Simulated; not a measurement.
# BH₂+ (singlet): trial inputs and their diagnosis

2 inputs are run for BH₂+ (singlet) as typed; the log has to tell whether the result can be used and what must change.

Computed with an electronic-structure code, Gaussian basis. Level: the settings change from run to run.

24 further runs of the same task are left out: 5 for a known fault of the program, 8 that didn't finish, 11 set aside as unsound or not needed.

## 1. The geometry

The geometry is a PBE0/def2-TZVP stationary point (not a proven minimum) of the parent state, kept for this charge and spin.

3 atoms, charge 1, spin multiplicity 1.

Atoms are counted from 1 here; the program's logs count them from 0.

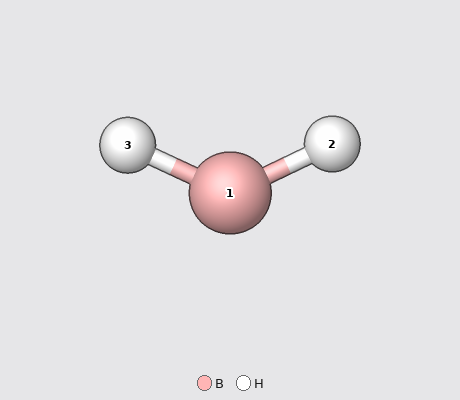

The structure; boron pink, hydrogen white; atoms are numbered from 1 in the order of the file.

## 2. Input 1

Input file in.yaml:

```yaml
crystal:
  periodic: [false, false, false]
  atoms:
    - {symbol: B, position_ang: [0.000000, -0.080006, 0.000000]}
    - {symbol: H, position_ang: [0.000000, 0.429067, -1.077008]}
    - {symbol: H, position_ang: [0.000000, 0.429067, 1.077008]}
basis:
  gaussian: {orbitals: STO-3G}
total_charge: 1
magnetization: {spin_polarized: false}
correlation: {method: afqmc, electrons: outside_noble_gas}
```

On the command line:

```console
$ dft run in.yaml --threads 1 --pin off --events-out ev --progress --plain --max-ram 2393MiB
```

What it wrote:

```text
Error: YAML parse error: error: line 11 column 23: unknown variant `afqmc`, expected one of mp2, rpa, ccsd, ccsd_t, bccd, bccd_t, ccsdt, ccsdt_q, ccsdt_q_b, ccsdtq, fci, sc_nevpt2, fic_nevpt4_sd, fic_mrcisd_q, fic_mrcisd_q_relaxed
  --> <input>:11:23
   |
 9 | total_charge: 1
10 | magnetization: {spin_polarized: false}
11 | correlation: {method: afqmc, electrons: outside_noble_gas}
   |                       ^ unknown variant `afqmc`, expected one of mp2, rpa, ccsd, ccsd_t, bccd, bccd_t, ccsdt, ccsdt_q, ccsdt_q_b, ccsdtq, fci, sc_nevpt2, fic_nevpt4_sd, fic_mrcisd_q, fic_mrcisd_q_relaxed
```

It took 0.03 s on 1 thread of Arm Neoverse V2, shared host.

What is wrong: The run was refused. The method's name isn't one that the program knows. Cure: name one from the list in the message.

## 3. Input 2

Input file in.yaml:

```yaml
crystal:
  periodic: [false, false, false]
  atoms:
    - {symbol: B, position_ang: [0.000000, -0.151187, 0.000000]}
    - {symbol: H, position_ang: [0.000000, 0.810808, -2.035222]}
    - {symbol: H, position_ang: [0.000000, 0.810808, 2.035222]}
basis:
  gaussian: {orbitals: cc-pVTZ}
total_charge: 1
magnetization: {spin_polarized: false}
correlation: {method: ccsdt, electrons: all}
```

Same command.

What it wrote:

```text
Functional definition: HF
  name "HF"
  cite "Fock, Z. Phys. 61, 126 (1930) doi:10.1007/BF01340294"
  parent pbe
  exchange = exact_x
  correlation = 0
658 factors; integrals over basis functions are off by at most 1.5e-7 eV
mean field evaluation 1: about -684.2366 eV, gradient 4.4e0 eV
mean field evaluation 2: about -684.2354 eV, gradient 4.4e0 eV
mean field evaluation 4: about -684.5117 eV, gradient 9.1e-1 eV
mean field evaluation 8: about -684.5274 eV, gradient 7.7e-4 eV
mean field evaluation 16: about -684.5274 eV, gradient 2.9e-6 eV
mean field -684.52740892 eV, -25.1559182886 hartree, gradient 2.9e-6 eV, S^2 0.000000; 0 other end points of the search recorded, 0 dependent functions left out; unrestricted orbitals would lower it
mean field evaluation 32: about -684.4571 eV, gradient 1.5e0 eV
mean field evaluation 64: about -687.2285 eV, gradient 6.5e-4 eV
mean field evaluation 96: about -687.1748 eV, gradient 6.6e-1 eV
unrestricted determinant -687.22846554 eV, -25.2551802885 hartree, S^2 1.1135
reference -684.52740892 eV, -25.1559182886 hartree; 3, 3 occupied and 55, 55 virtual orbitals, 658 factors
second order -2.97578202 eV of doubles, -0.00000000 eV of singles
cycle   1  -3.45222749 eV  change   -6.5e-1 eV  update   1.3e-1
cycle   2  -4.43263949 eV  change   -9.8e-1 eV  update   9.6e-2
cycle   3  -4.57231260 eV  change   -1.4e-1 eV  update   4.9e-2
cycle   4  -4.68148779 eV  change   -1.1e-1 eV  update   3.3e-2
cycle   5  -4.80644785 eV  change   -1.2e-1 eV  update   1.9e-2
cycle   6  -4.79448229 eV  change    1.2e-2 eV  update   1.1e-2
cycle   7  -4.79416299 eV  change    3.2e-4 eV  update   5.0e-3
cycle   8  -4.80508094 eV  change   -1.1e-2 eV  update   1.7e-3
cycle   9  -4.80480534 eV  change    2.8e-4 eV  update   5.8e-4
cycle  10  -4.80460545 eV  change    2.0e-4 eV  update   2.7e-4
cycle  11  -4.80505742 eV  change   -4.5e-4 eV  update   1.3e-4
cycle  12  -4.80506431 eV  change   -6.9e-6 eV  update   6.0e-5
cycle  13  -4.80506001 eV  change    4.3e-6 eV  update   2.7e-5
cycle  14  -4.80505664 eV  change    3.4e-6 eV  update   1.1e-5
cycle  15  -4.80506202 eV  change   -5.4e-6 eV  update   5.1e-6
cycle  16  -4.80505676 eV  change    5.3e-6 eV  update   1.7e-6
cycle  17  -4.80505745 eV  change   -6.9e-7 eV  update   7.3e-7
cycle  18  -4.80505775 eV  change   -2.9e-7 eV  update   3.2e-7
cycle  19  -4.80505818 eV  change   -4.3e-7 eV  update   1.6e-7
cycle  20  -4.80505797 eV  change    2.0e-7 eV  update   9.5e-8
cycle  21  -4.80505806 eV  change   -8.5e-8 eV  update   5.5e-8
WARN: these amplitudes may be one of several solutions (largest doubles amplitude 0.60, level shift 0.98 eV)
Total energy: -689.33246698 eV, -25.3325009152 hartree
```

It took 3.4 s on 1 thread of Arm Neoverse V2, shared host.

**Diagnosis.** The run converged, which proves nothing about the input. The coordinates are scaled by the bohr-ångström factor. The shortest distance is 2.25 Å, against 1.19 Å in the geometry of step 1. Its energy belongs to another geometry. Cure: restore the coordinates in ångström.

## 4. Summary

| input | level | ended | cause | time |
| --- | --- | --- | --- | --- |
| 1 | 'afqmc'/STO-3G | refused | the method's name isn't one that the program knows | 0.03 s |
| 2 | CCSDT on RHF/cc-pVTZ | converged | the coordinates are scaled by the bohr-ångström factor | 3.4 s |

1 refused, 1 converged. The input that converges on a wrong geometry or spin is the dangerous one: no error points at it, so geometry and ⟨S²⟩ have to be checked.
